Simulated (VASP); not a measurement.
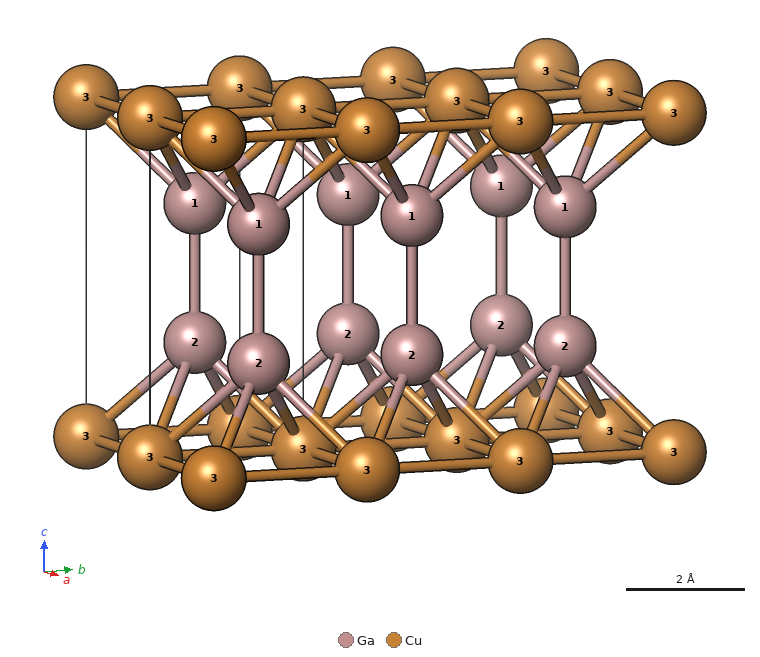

*The structure (ball-and-stick view of the cell of the calculation, repeated 2 × 3 × 1, seen slightly off an axis; atoms are numbered from 1 in the order of the input).*

# Single-point calculation of Ga$_{2}$Cu

The run: single-point calculation of Ga$_{2}$Cu (3 atoms in the cell). Method and program: Kohn-Sham DFT of a periodic cell, LDA, VASP PAW LDA potentials, recommended, no spin polarisation (VASP 6.6.1).

The structure derives from an entry of the Crystallography Open Database. It belongs to a series of runs on one base structure; here: grid = ENCUT=500 k=5x5x2 ISMEAR=-1 SIGMA=0.2 PREC=Accurate EDIFF=1e-06 LREAL=False ADDGRID=False LASPH=True.

INCAR:
```
  ADDGRID = False
  ALGO = Normal
  EDIFF = 1E-6
  ENCUT = 500
  GGA = CA
  ISIF = 2
  ISMEAR = -1
  LASPH = True
  LCHARG = False
  LREAL = False
  LWAVE = False
  NBANDS = 26
  NELM = 100
  PREC = Accurate
  SIGMA = 0.2
```

KPOINTS:
```
k-points
0
Gamma
  5 5 2
```

POSCAR:
```
Ga2Cu
1.0
    2.8300000000      0.0000000000      0.0000000000
    0.0000000000      2.8300000000      0.0000000000
    0.0000000000      0.0000000000      5.8390000000
Ga Cu
2 1
Direct
    0.5000000000      0.5000000000      0.7050000000
    0.5000000000      0.5000000000      0.2950000000
    0.0000000000      0.0000000000      0.0000000000
```

Command:
```bash
cat potpaw_LDA.64/Ga_d/POTCAR potpaw_LDA.64/Cu/POTCAR > POTCAR
mpirun -np 1 vasp_std > vasp.out
```

OSZICAR:
```
N       E                     dE             d eps       ncg     rms          rms(c)
DAV:   1     0.234114252427E+03    0.23411E+03   -0.17280E+04   672   0.261E+03
DAV:   2     0.106831115665E+02   -0.22343E+03   -0.21499E+03   640   0.439E+02
DAV:   3    -0.133891898365E+02   -0.24072E+02   -0.23670E+02   750   0.137E+02
DAV:   4    -0.139010502700E+02   -0.51186E+00   -0.51038E+00   724   0.214E+01
DAV:   5    -0.139152892482E+02   -0.14239E-01   -0.14235E-01   844   0.374E+00    0.120E+01
DAV:   6    -0.156107190386E+02   -0.16954E+01   -0.32359E+01   782   0.110E+02    0.105E+01
DAV:   7    -0.123500816710E+02    0.32606E+01   -0.84499E+00   864   0.591E+01    0.240E+00
DAV:   8    -0.123067822342E+02    0.43299E-01   -0.19188E+00   900   0.247E+01    0.246E+00
DAV:   9    -0.122179558472E+02    0.88826E-01   -0.42443E-01   818   0.115E+01    0.982E-02
DAV:  10    -0.122192924140E+02   -0.13366E-02   -0.16577E-02   740   0.113E+00    0.957E-02
DAV:  11    -0.122191604684E+02    0.13195E-03   -0.50903E-04   986   0.314E-01    0.417E-02
DAV:  12    -0.122191252580E+02    0.35210E-04   -0.14072E-04   776   0.215E-01    0.526E-03
DAV:  13    -0.122191268426E+02   -0.15846E-05   -0.17768E-05   578   0.273E-02    0.116E-03
DAV:  14    -0.122191268856E+02   -0.42987E-07   -0.50314E-07   382   0.115E-02
   1 F= -.12219127E+02 E0= -.12168230E+02  d E =-.101794E+00
```

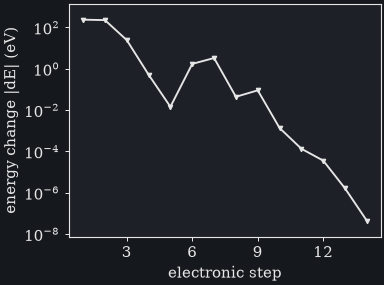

*Convergence of the self-consistent field: energy change |dE| against the electronic step.*

It takes 14 electronic steps. The density is held fixed in the first few steps, and dE rises again when its update begins.

Parts of OUTCAR:
```
EDIFF = 1E-6
   ENCUT = 500
   GGA = CA
   ISIF = 2
   ISMEAR = -1
   LASPH = True
   LREAL = False
   NELM = 100
   PREC = Accurate

 Found     12 irreducible k-points:

 Following reciprocal coordinates:
            Coordinates               Weight
  0.000000  0.000000  0.000000      1.000000
  0.200000  0.000000  0.000000      4.000000
  0.400000  0.000000  0.000000      4.000000
  0.200000  0.200000  0.000000      4.000000
  0.400000  0.200000  0.000000      8.000000
  0.400000  0.400000  0.000000      4.000000
   k-points           NKPTS =     12   k-points in BZ     NKDIM =     12   number of bands    NBANDS=     26
   number of dos      NEDOS =    301   number of ions     NIONS =      3
   total plane-waves  NPLWV =  27648
   dimension x,y,z NGX =    24 NGY =   24 NGZ =   48
   dimension x,y,z NGXF=    48 NGYF=   48 NGZF=   96
   ions per type =               2   1
   NGX,Y,Z   is equivalent  to a cutoff of  14.10, 14.10, 13.67 a.u.
   NGXF,Y,Z  is equivalent  to a cutoff of  28.20, 28.20, 27.33 a.u.
 SYSTEM =  unknown system
   PREC   = accura    normal or accurate (medium, high low for compatibility)
   ISTART =      0    job   : 0-new  1-cont  2-samecut
   ICHARG =      2    charge: 1-file 2-atom 10-const
   ISPIN  =      1    spin polarized calculation?
   LNONCOLLINEAR =      F non collinear calculations
   LSORBIT =      F    spin-orbit coupling
   LASPH  =      T    aspherical Exc in radial PAW
   ENCUT  =  500.0 eV  36.75 Ry    6.06 a.u.   5.16  5.16 10.65*2*pi/ulx,y,z
   NELM   =    100;   NELMIN=  2; NELMDL= -5     # of ELM steps
   EDIFF  = 0.1E-05   stopping-criterion for ELM
   LREAL  =      F    real-space projection
   EDIFFG = 0.1E-04   stopping-criterion for IOM
   NSW    =      0    number of steps for IOM
   IBRION =     -1    ionic relax: 0-MD 1-quasi-New 2-CG
   NFREE  =      0    steps in history (QN), initial steepest desc. (CG)
   ISIF   =      2    stress and relaxation
   ISYM   =      2    0-nonsym 1-usesym 2-fastsym
   POTIM  = 0.5000    time-step for ionic-motion
   TEBEG  =    0.0;   TEEND  =   0.0 temperature during run
   PSTRESS=    0.0 pullay stress
   NELECT =      37.0000    total number of electrons
   NUPDOWN=      -1.0000    fix difference up-down
   EMIN   =  10.00;   EMAX   =-10.00  energy-range for DOS
   EFERMI =   0.00;   METHOD = LEGACY
   ISMEAR =    -1;   SIGMA  =   0.20  broadening in eV -4-tet -1-fermi 0-gaus
   EFERMI_NEDOS =   21; number of points for ismear=-14 and -15
   IALGO  =     38    algorithm
   IMIX   =      4    mixing-type and parameters
     AMIX     =   0.40;   BMIX     =  1.00
     AMIX_MAG =   1.60;   BMIX_MAG =  1.00
  volume/ion in A,a.u.               =      15.59       105.19
  Fermi-wavevector in a.u.,A,eV,Ry     =   1.514159  2.861347 31.193791  2.292679
  Thomas-Fermi vector in A             =   2.623854
   LORBIT       =      0    0 simple, 1 ext, 2 COOP (PROOUT), +10 PAW based schemes
   GGA     = CA    functional components
   LHFCALC =     F    Hartree Fock is set to
   AEXX    =    0.0000 exact exchange contribution
   IVDW    =     0    specifies the selected vdW correction
   LEPSILON=     F    determine dielectric tensor
   LRPA    =     F    only Hartree local field effects (RPA)
 non-spin polarized calculation
  energy-cutoff  :      500.00
  volume of cell :       46.76
 maximum number of plane-waves:      1206
 NGX is ok and might be reduce to    24
   NGX = 11   NGY = 11   NGZ = 21

 number of electron      37.0000001 magnetization

 Free energy of the ion-electron system (eV)
  ---------------------------------------------------
  ext. energy  EPLUGINS =         0.00000000
  ---------------------------------------------------
  free energy    TOTEN  =       -12.21912689 eV

  energy without entropy =      -12.11733259  energy(sigma->0) =      -12.16822974

 E-fermi :   6.4051     XC(G=0): -12.0216     alpha+bet :-12.6367

 val. band max:        6.2338391149   @ k =   0.4000   0.4000   0.5000
 cond. band min:       6.6143891551   @ k =   0.2000   0.2000   0.5000
 fundamental gap:      0.3805500402
 Fermi energy:         6.4050969904

 k-point     1 :       0.0000    0.0000    0.0000
  band No.  band energies     occupation
      1      -9.0145      2.00000
      2      -8.9328      2.00000
      3      -8.8762      2.00000
      4      -8.6810      2.00000
      5      -8.6810      2.00000
      6      -8.5641      2.00000
      7      -8.5417      2.00000
      8      -8.5175      2.00000
      9      -8.4743      2.00000
     10      -8.4743      2.00000
     11      -4.9200      2.00000
     12      -1.0404      2.00000
     13       0.2467      2.00000
     14       2.3807      2.00000
     15       3.0965      2.00000
     16       3.1411      2.00000
     17       3.1411      2.00000
     18       3.5107      2.00000
     19      12.6464      0.00000
     20      12.9192      0.00000
     21      12.9192      0.00000
     22      15.2632      0.00000
     23      16.8719      0.00000
     24      16.8719      0.00000
     25      16.9498      0.00000
     26      18.0102      0.00000

 k-point     2 :       0.2000    0.0000    0.0000
  band No.  band energies     occupation
      1      -8.9939      2.00000
      2      -8.8528      2.00000
      3      -8.8155      2.00000
      4      -8.7570      2.00000
      5      -8.6765      2.00000
      6      -8.5805      2.00000
      7      -8.5553      2.00000
      8      -8.5192      2.00000
      9      -8.4925      2.00000
     10      -8.4691      2.00000
     11      -4.1583      2.00000
     12      -0.4914      2.00000
     13       0.9903      2.00000
     14       2.5003      2.00000
     15       3.1379      2.00000
     16       3.1537      2.00000
     17       3.1784      2.00000
     18       3.3608      2.00000
     19       8.1404      0.00034
     20      11.7220      0.00000
     21      13.5272      0.00000
     22      13.7882      0.00000
     23      13.8090      0.00000
     24      16.1095      0.00000
     25      17.5127      0.00000
     26      18.0211      0.00000

 k-point     3 :       0.4000    0.0000    0.0000
  band No.  band energies     occupation
      1      -8.9706      2.00000
      2      -8.8736      2.00000
      3      -8.7512      2.00000
      4      -8.7227      2.00000
      5      -8.6691      2.00000
      6      -8.6425      2.00000
      7      -8.6148      2.00000
      8      -8.5780      2.00000
      9      -8.4614      2.00000
     10      -8.3599      2.00000
     11      -1.9332      2.00000
     12       0.7387      2.00000
     13       1.6494      2.00000
     14       2.4850      2.00000
     15       3.1353      2.00000
     16       3.2376      2.00000
     17       3.4932      2.00000
     18       3.6550      2.00000
     19       4.3710      1.99992
     20       6.8000      0.24377
     21       9.1723      0.00000
     22      15.8999      0.00000
     23      15.9521      0.00000
     24      17.4027      0.00000
     25      19.0110      0.00000
     26      19.6607      0.00000

 k-point     4 :       0.2000    0.2000    0.0000
  band No.  band energies     occupation
      1      -8.9628      2.00000
      2      -8.7758      2.00000
      3      -8.7581      2.00000
      4      -8.7360      2.00000
      5      -8.7298      2.00000
      6      -8.6327      2.00000
      7      -8.6022      2.00000
      8      -8.5105      2.00000
      9      -8.5077      2.00000
     10      -8.4561      2.00000
     11      -3.4077      2.00000
     12       0.0400      2.00000
     13       1.6418      2.00000
     14       2.6716      2.00000
     15       2.8893      2.00000
     16       3.1568      2.00000
     17       3.3367      2.00000
     18       3.5203      2.00000
     19       8.4862      0.00006
     20       9.3581      0.00000
     21      12.1528      0.00000
     22      12.6815      0.00000
     23      14.1475      0.00000
     24      14.3244      0.00000
     25      14.8186      0.00000
     26      17.0343      0.00000

 k-point     5 :       0.4000    0.2000    0.0000
  band No.  band energies     occupation
      1      -8.9327      2.00000
      2      -8.8579      2.00000
      3      -8.7328      2.00000
      4      -8.7134      2.00000
      5      -8.6723      2.00000
      6      -8.6363      2.00000
      7      -8.6352      2.00000
      8      -8.5731      2.00000
      9      -8.5006      2.00000
     10      -8.3520      2.00000
     11      -1.2449      2.00000
     12       1.1714      2.00000
     13       2.1636      2.00000
     14       2.5770      2.00000
     15       2.7438      2.00000
     16       2.9777      2.00000
     17       4.1351      1.99998
     18       4.4544      1.99988
     19       4.9443      1.99866
     20       7.4264      0.01204
     21       9.7403      0.00000
     22      11.0516      0.00000
     23      14.2292      0.00000
     24      15.3964      0.00000
     25      16.4418      0.00000
     26      16.4915      0.00000

 k-point     6 :       0.4000    0.4000    0.0000
  band No.  band energies     occupation
      1      -8.8952      2.00000
      2      -8.8355      2.00000
      3      -8.8285      2.00000
      4      -8.8218      2.00000
      5      -8.7605      2.00000
      6      -8.5702      2.00000
      7      -8.5685      2.00000
      8      -8.4794      2.00000
      9      -8.4544      2.00000
     10      -8.3236      2.00000
     11       0.5358      2.00000
     12       1.9963      2.00000
     13       2.3920      2.00000
     14       2.3921      2.00000
     15       3.1945      2.00000
     16       3.4654      2.00000
     17       5.0400      1.99783
     18       5.4014      1.98686
     19       5.9766      1.78993
     20       8.0340      0.00058
     21       9.2806      0.00000
     22       9.4711      0.00000
     23      10.4177      0.00000
     24      11.4860      0.00000
     25      12.1169      0.00000
     26      13.7428      0.00000

 [... further k-points ...]

------------------------ aborting loop because EDIFF is reached ----------------------------------------

  FORCE on cell =-STRESS in cart. coord.  units (eV):
  Direction    XX          YY          ZZ          XY          YZ          ZX
  --------------------------------------------------------------------------------------
  -------------------------------------------------------------------------------------
  Total       -1.6234345     -1.6234345     -2.3535621      0.0000000      0.0000000      0.0000000
  in kB      -55.6203872    -55.6203872    -80.6352441      0.0000000      0.0000000      0.0000000
  external PRESSURE =     -63.9586728 kB  Pullay stress =       0.0000000 kB

 VOLUME and BASIS-vectors are now :
 -----------------------------------------------------------------------------
  energy-cutoff  :      500.00
  volume of cell :       46.76
      direct lattice vectors                 reciprocal lattice vectors
     2.830000000  0.000000000  0.000000000     0.353356890  0.000000000  0.000000000
     0.000000000  2.830000000  0.000000000     0.000000000  0.353356890  0.000000000
     0.000000000  0.000000000  5.839000000     0.000000000  0.000000000  0.171262202

 POSITION                                       TOTAL-FORCE (eV/Angst)
 -----------------------------------------------------------------------------------
      1.41500      1.41500      4.11649         0.000000     -0.000000      1.171752
      1.41500      1.41500      1.72251         0.000000      0.000000     -1.171752
      0.00000      0.00000      0.00000         0.000000      0.000000      0.000000
 -----------------------------------------------------------------------------------
    total drift:                                0.000000     -0.000000      0.000000

  FREE ENERGIE OF THE ION-ELECTRON SYSTEM (eV)
  ---------------------------------------------------
  free  energy   TOTEN  =       -12.2191268856 eV

  energy  without entropy=      -12.1173325883  energy(sigma->0) =      -12.16822974
```

CONTCAR:
```
Ga2Cu
   1.00000000000000
     2.8300000000000001    0.0000000000000000    0.0000000000000000
     0.0000000000000000    2.8300000000000001    0.0000000000000000
     0.0000000000000000    0.0000000000000000    5.8390000000000004
  Ga              Cu
     2     1
Direct
     0.5000000000000000    0.5000000000000000    0.7049999999999983
     0.5000000000000000    0.5000000000000000    0.2950000000000017
     0.0000000000000000    0.0000000000000000    0.0000000000000000

  0.00000000E+00  0.00000000E+00  0.00000000E+00
  0.00000000E+00  0.00000000E+00  0.00000000E+00
  0.00000000E+00  0.00000000E+00  0.00000000E+00
```

Results in brief:

| quantity | value |
| --- | --- |
| outcome | converged |
| space group (tolerance 0.01 Å) | P4/mmm (123) |
| electrons treated | 37 |
| free energy | −12.2191 eV |
| Fermi energy | 6.405 eV |
| gap on the k-point mesh | none (metallic) |
| pressure | −6.40 GPa |
| largest force (length of the vector) | 1.172 eV/Å |
| hardware | 1 thread of Intel Xeon (Sapphire Rapids), 360 GiB of memory available, shared host |
| wall time | 24 s |
| peak memory | 0.14 GiB |

Settings chosen away from the usual ones: grid = ENCUT=500 k=5x5x2 ISMEAR=-1 SIGMA=0.2 PREC=Accurate EDIFF=1e-06 LREAL=False ADDGRID=False LASPH=True. The settings depart from the standard set-up of this series, which can bear on the numbers.
